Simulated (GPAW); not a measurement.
# CuI: electron bands

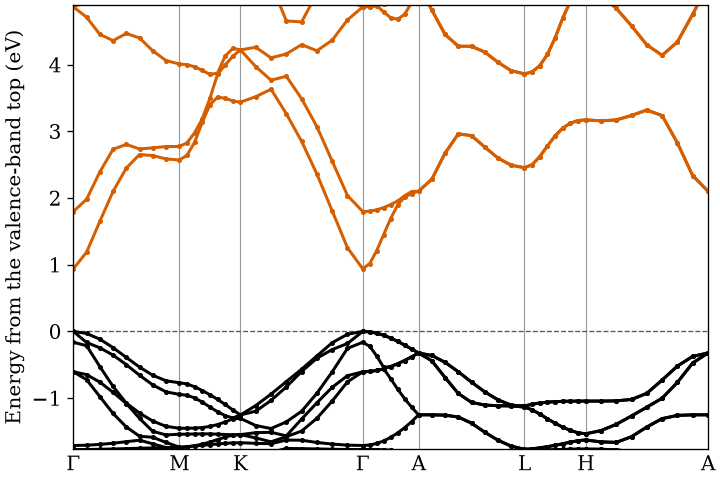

CuI, hexagonal, space group P6₃mc (No. 186), a = 4.310 Å and c = 7.090 Å. The bands below were calculated in GPAW with the LDA functional (a plane-wave cutoff of 600 eV). Dots are the computed points. Zero is the top of the valence band.

Both band edges lie at Γ on this path. The gap is 0.94 eV and direct on this path, to within 0.01 eV. LDA as a rule gives too small a gap, so the measured one is probably larger. The run leaves out spin–orbit coupling, which for I splits and shifts bands noticeably.

Wall times in the study that this comes from, which may hold more runs than are used here (GPAW, LDA, CuI, 4 atoms, cutoff 600 eV), all on 4 MPI ranks of Arm Neoverse V2, shared host:

| run | k-mesh | wall time |
| --- | --- | --- |
| SCF | 6×6×4 | 10 s |
| bands | – | 25 s |

Each time is that of one step. Some steps read the files of earlier runs, which need not all be listed here.
